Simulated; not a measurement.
**C₂H₃ (quartet): correlated methods under varied settings**

What do other methods and options give for C₂H₃ (quartet) at this geometry, and how long do they take?

Method: the settings change from run to run; program: unnamed code, Gaussian basis.

17 further runs of the same task are left out: 6 that didn't finish, 11 set aside as unsound or not needed. Runs told in other sessions of the task aren't counted.

### Step 1. What is computed

The geometry is a PBE0/def2-TZVP stationary point (not a proven minimum) of the parent state, kept for this charge and spin.

5 atoms, charge 0, spin multiplicity 4.

Atoms are counted from 1 here; the program's logs count them from 0.

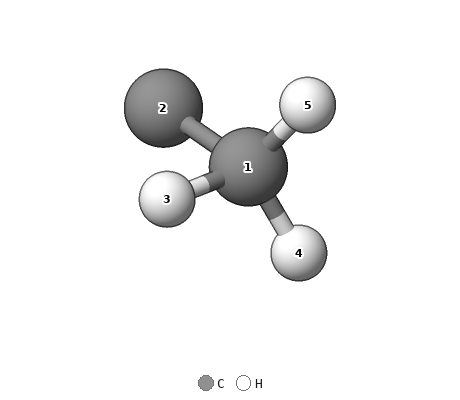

The structure; carbon grey, hydrogen white; atoms are numbered from 1 in the order of the file.

### Step 2. CCSD(T) on ROHF/STO-3G

The input, in.yaml:

```yaml
crystal:
  periodic: [false, false, false]
  atoms:
    - {symbol: C, position_ang: [-0.011769, 0.000000, 0.594637]}
    - {symbol: C, position_ang: [-0.025439, 0.000000, -0.833034]}
    - {symbol: H, position_ang: [1.109363, -0.000004, 0.611143]}
    - {symbol: H, position_ang: [-0.332990, 0.912927, 1.114803]}
    - {symbol: H, position_ang: [-0.332996, -0.912924, 1.114803]}
basis:
  gaussian: {orbitals: STO-3G}
magnetization: {spin_polarized: false, initial_magnetization: 3}
hamiltonian: {pseudopotentials: {relativity: scalar}}
correlation: {method: ccsd_t, electrons: outside_noble_gas}
accuracy: high
output: {forces: true}
```

Run with:

```bash
$ dft run in.yaml --threads 1 --pin off --events-out ev --progress --plain --max-ram 2393MiB
```

What it wrote (excerpt; [...] marks lines left out):

```text
Functional definition: HF
  name "HF"
  cite "Fock, Z. Phys. 61, 126 (1930) doi:10.1007/BF01340294"
  parent pbe
[...]
209 factors; integrals over basis functions are off by at most 1.4e-8 eV
[...]
mean field -2078.21682383 eV, -76.3730596099 hartree, gradient 8.1e-8 eV, S^2 3.750000; 0 other end points of the search recorded, 0 dependent functions left out
2 core orbitals not correlated: weight in the atoms' cores, before any rotation towards them, 1.000 or more for the frozen orbitals, at most 0.000 for the correlated occupied ones
reference -2078.21682383 eV, -76.3730596099 hartree; 7, 4 occupied and 4, 7 virtual orbitals, 209 factors
second order -1.68107557 eV of doubles, -0.02261671 eV of singles
cycle   1  -2.14933447 eV  change   -4.4e-1 eV  update   4.9e-2
[...]
cycle  19  -2.40379377 eV  change  -1.5e-10 eV  update   1.0e-9
perturbative correction -0.00942629 eV, -0.0003464098 hartree
[...]
Total energy: -2080.63004390 eV, -76.4617438115 hartree
Relativity: scalar
Atom 0 at    -0.011769     0.000000     0.594637 Å, force     3.189293    -0.000011     2.358215 eV/Å
Atom 1 at    -0.025439     0.000000    -0.833034 Å, force    -2.190692     0.000007    -4.916157 eV/Å
Atom 2 at     1.109363    -0.000004     0.611143 Å, force     0.286898    -0.000001     2.231155 eV/Å
Atom 3 at    -0.332990     0.912927     1.114803 Å, force    -0.642747     0.422653     0.163394 eV/Å
Atom 4 at    -0.332996    -0.912924     1.114803 Å, force    -0.642750    -0.422649     0.163394 eV/Å
Dipole moment:     0.040552    -0.000000     0.020321 e Å
```

It took 0.21 s on 1 thread of AMD EPYC 9B45, shared host.

From the report: correlation -2.4132 eV; T1 0.011; largest double amplitude 0.06.

### Step 3. BCCD on ROHF/6-31G*

in.yaml, as its differences from that of step 2:

```diff
@@ -9,7 +9,6 @@
 basis:
-  gaussian: {orbitals: STO-3G}
+  gaussian: {orbitals: "6-31G*"}
 magnetization: {spin_polarized: false, initial_magnetization: 3}
-hamiltonian: {pseudopotentials: {relativity: scalar}}
-correlation: {method: ccsd_t, electrons: outside_noble_gas}
+correlation: {method: bccd, electrons: all, diis_vectors: 2}
 accuracy: high
-output: {forces: true}
+scf: {omitted_lower_state_checks: [cluster_reference]}
```

Launched as before.

What it wrote (excerpt; [...] marks lines left out):

```text
Functional definition: HF
  name "HF"
  cite "Fock, Z. Phys. 61, 126 (1930) doi:10.1007/BF01340294"
  parent pbe
[...]
796 factors; integrals over basis functions are off by at most 3.1e-9 eV
[...]
mean field -2103.27255165 eV, -77.2938406238 hartree, gradient 3.9e-8 eV, S^2 3.750000; 0 other end points of the search recorded, 0 dependent functions left out
reference -2103.27255165 eV, -77.2938406238 hartree; 9, 6 occupied and 27, 30 virtual orbitals, 796 factors
second order -5.29849301 eV of doubles, -0.05263773 eV of singles
cycle   1  -5.88061997 eV  change   -5.3e-1 eV  update   5.5e-2
[...]
cycle  28  -6.09622504 eV  change  -2.2e-10 eV  update   1.4e-9
Total energy: -2109.36877669 eV, -77.5178727618 hartree
Checks for a lower state left out: cluster_reference
```

Wall time 1.1 s (1 thread of AMD EPYC 9B45, shared host).

From the report: correlation -6.0962 eV; largest double amplitude 0.03.

### Step 4. HF (ROHF)/STO-3G

in.yaml, as its differences from that of step 3:

```diff
@@ -9,6 +9,5 @@
 basis:
-  gaussian: {orbitals: "6-31G*"}
+  gaussian: {orbitals: STO-3G}
 magnetization: {spin_polarized: false, initial_magnetization: 3}
-correlation: {method: bccd, electrons: all, diis_vectors: 2}
-accuracy: high
-scf: {omitted_lower_state_checks: [cluster_reference]}
+hamiltonian: {xc: hf}
+output: {orbitals: {seedname: orbitals}}
```

Launched as before.

What it wrote:

```text
Functional definition: HF
  name "HF"
  cite "Fock, Z. Phys. 61, 126 (1930) doi:10.1007/BF01340294"
  parent pbe
  exchange = exact_x
  correlation = 0
177 factors; integrals over basis functions are off by at most 3.5e-5 eV
mean field evaluation 1: about -2074.9502 eV, gradient 1.4e1 eV
mean field evaluation 2: about -2075.0343 eV, gradient 1.4e1 eV
mean field evaluation 4: about -2077.5339 eV, gradient 2.3e0 eV
mean field evaluation 8: about -2077.6241 eV, gradient 1.6e-2 eV
mean field -2077.62410323 eV, -76.3512775297 hartree, gradient 3.2e-5 eV, S^2 3.750000; 0 other end points of the search recorded, 0 dependent functions left out
reference -2077.62410323 eV, -76.3512775297 hartree; 9, 6 occupied and 4, 7 virtual orbitals, 177 factors
Total energy: -2077.62410323 eV, -76.3512775297 hartree
```

Run time: 0.03 s. Hardware: 1 thread of AMD EPYC 9B45, shared host.

### Step 5. BCCD on UHF/cc-pVDZ

in.yaml, as its differences from that of step 4:

```diff
@@ -9,5 +9,5 @@
 basis:
-  gaussian: {orbitals: STO-3G}
-magnetization: {spin_polarized: false, initial_magnetization: 3}
-hamiltonian: {xc: hf}
-output: {orbitals: {seedname: orbitals}}
+  gaussian: {orbitals: cc-pVDZ}
+magnetization: {spin_polarized: true, initial_magnetization: 3}
+correlation: {method: bccd, electrons: outside_noble_gas}
+output: {forces: true}
```

Same command.

What it wrote (excerpt; [...] marks lines left out):

```text
Functional definition: HF
  name "HF"
  cite "Fock, Z. Phys. 61, 126 (1930) doi:10.1007/BF01340294"
  parent pbe
[...]
392 factors; integrals over basis functions are off by at most 1.2e-3 eV
[...]
mean field -2103.56953705 eV, -77.3047546358 hartree, gradient 1.8e-6 eV, S^2 3.759193; 0 other end points of the search recorded, 0 dependent functions left out
2 core orbitals not correlated: weight in the atoms' cores, before any rotation towards them, 1.000 or more for the frozen orbitals, at most 0.000 for the correlated occupied ones
reference -2103.56953705 eV, -77.3047546358 hartree; 7, 4 occupied and 34, 37 virtual orbitals, 392 factors
second order -5.49600275 eV of doubles, -0.00000000 eV of singles
cycle   1  -6.08807693 eV  change   -5.9e-1 eV  update   5.3e-2
[...]
cycle  12  -6.31123466 eV  change    2.1e-6 eV  update   1.4e-6
[...]
Total energy: -2109.88077171 eV, -77.5366882317 hartree
Atom 0 at    -0.011769     0.000000     0.594637 Å, force     2.494056    -0.000009     1.888184 eV/Å
Atom 1 at    -0.025439     0.000000    -0.833034 Å, force    -1.619193     0.000005    -3.200528 eV/Å
Atom 2 at     1.109363    -0.000004     0.611143 Å, force     0.001357     0.000000     1.548662 eV/Å
Atom 3 at    -0.332990     0.912927     1.114803 Å, force    -0.438109     0.162776    -0.118160 eV/Å
Atom 4 at    -0.332996    -0.912924     1.114803 Å, force    -0.438110    -0.162773    -0.118160 eV/Å
Dipole moment:     0.050665    -0.000000     0.207085 e Å
```

It took 1.3 s on 1 thread of AMD EPYC 9B45, shared host.

From the report: ⟨S²⟩ of the determinant 3.759 (pure quartet: 3.75); correlation -6.3112 eV; largest double amplitude 0.03.

### Step 6. MP2 on UHF/cc-pVDZ

in.yaml, as its differences from that of step 5:

```diff
@@ -11,3 +11,2 @@
 magnetization: {spin_polarized: true, initial_magnetization: 3}
-correlation: {method: bccd, electrons: outside_noble_gas}
-output: {forces: true}
+correlation: {method: mp2, electrons: valence}
```

Same command.

What it wrote:

```text
Functional definition: HF
  name "HF"
  cite "Fock, Z. Phys. 61, 126 (1930) doi:10.1007/BF01340294"
  parent pbe
  exchange = exact_x
  correlation = 0
392 factors; integrals over basis functions are off by at most 1.2e-3 eV
mean field evaluation 1: about -2101.4327 eV, gradient 1.3e1 eV
mean field evaluation 2: about -2101.4342 eV, gradient 1.3e1 eV
mean field evaluation 4: about -2103.4148 eV, gradient 2.6e0 eV
mean field evaluation 8: about -2103.5691 eV, gradient 1.6e-1 eV
mean field -2103.56953705 eV, -77.3047546358 hartree, gradient 1.8e-6 eV, S^2 3.759193; 0 other end points of the search recorded, 0 dependent functions left out
2 core orbitals not correlated: weight in the atoms' cores, before any rotation towards them, 1.000 or more for the frozen orbitals, at most 0.000 for the correlated occupied ones
reference -2103.56953705 eV, -77.3047546358 hartree; 7, 4 occupied and 34, 37 virtual orbitals, 392 factors
second order -5.49600275 eV of doubles, -0.00000000 eV of singles
Total energy: -2109.06553980 eV, -77.5067290117 hartree
```

Run time: 0.09 s. Hardware: 1 thread of AMD EPYC 9B45, shared host.

From the report: ⟨S²⟩ of the determinant 3.759 (pure quartet: 3.75).

### Step 7. BCCD(T)/cc-pVDZ

in.yaml, as its differences from that of step 6:

```diff
@@ -11,2 +11,3 @@
 magnetization: {spin_polarized: true, initial_magnetization: 3}
-correlation: {method: mp2, electrons: valence}
+hamiltonian: {xc: {name: B3LYP}}
+correlation: {method: bccd_t, electrons: outside_noble_gas, diis_vectors: 4}
```

Launched as before.

What it wrote (excerpt; [...] marks lines left out):

```text
Functional definition: B3LYP
  name "B3LYP"
  cite "Stephens, Devlin, Chabalowski & Frisch, J. Phys. Chem. 98, 11623 (1994) doi:10.1021/j100096a001"
  cite "Becke, Phys. Rev. A 38, 3098 (1988) doi:10.1103/PhysRevA.38.3098"
  cite "Lee, Yang & Parr, Phys. Rev. B 37, 785 (1988) doi:10.1103/PhysRevB.37.785"
  cite "Vosko, Wilk & Nusair, Can. J. Phys. 58, 1200 (1980) doi:10.1139/p80-159"
[...]
392 factors; integrals over basis functions are off by at most 1.2e-3 eV
[...]
mean field -2115.98110581 eV, -77.7608713750 hartree, gradient 3.8e-6 eV, S^2 3.753343; 0 other end points of the search recorded, 0 dependent functions left out
2 core orbitals not correlated: weight in the atoms' cores, before any rotation towards them, 1.000 or more for the frozen orbitals, at most 0.000 for the correlated occupied ones
reference -2103.23336792 eV, -77.2924006484 hartree; 7, 4 occupied and 34, 37 virtual orbitals, 392 factors
second order -5.77547231 eV of doubles, -0.19816622 eV of singles
cycle   1  -6.42780735 eV  change   -4.6e-1 eV  update   4.9e-2
[...]
cycle   9  -6.61675761 eV  change   -7.0e-6 eV  update   1.1e-5
perturbative correction -0.16394433 eV, -0.0060248430 hartree
Total energy: -2110.01406986 eV, -77.5415868484 hartree
```

It took 0.84 s on 1 thread of AMD EPYC 9B45, shared host.

From the report: ⟨S²⟩ of the determinant 3.753 (pure quartet: 3.75); correlation -6.7807 eV; largest double amplitude 0.03.

### Step 8. All runs side by side

Where basis and cores are those of an earlier UCCSDT(Q)/cc-pVDZ run (-2110.0705 eV), and the records show the same count of frozen orbitals and kind of state, the miss against it is given; a blank cell means that this couldn't be shown.

```csv
level,correlated,functions,energy (eV),from UCCSDT(Q) (meV),time
CCSD(T) on ROHF/STO-3G (relativity set),outside noble gas,13,-2080.6300,,0.21 s
BCCD on ROHF/6-31G*,all,36,-2109.3688,,1.1 s
HF (ROHF)/STO-3G,,13,-2077.6241,,0.03 s
BCCD on UHF/cc-pVDZ,outside noble gas,43,-2109.8808,189.7,1.3 s
MP2 on UHF/cc-pVDZ,valence,43,-2109.0655,1005.0,0.09 s
BCCD(T)/cc-pVDZ (on B3LYP orbitals),outside noble gas,43,-2110.0141,56.4,0.84 s
```

### Step 9. Outcome

| quantity | value |
| --- | --- |
| runs | 6 |
| quickest | HF (ROHF)/STO-3G, 0.03 s |
| slowest | BCCD on UHF/cc-pVDZ, 1.3 s |

In words: Total energies in different bases, with other cores or another treatment of relativity can't be set against each other. BCCD on UHF/cc-pVDZ took 43 times as long as HF (ROHF)/STO-3G; the jobs differ in more than the method. Among the correlated runs with a miss given, it spans +56 to +1005 meV. Cores frozen from Kohn-Sham orbitals shift the total energy.
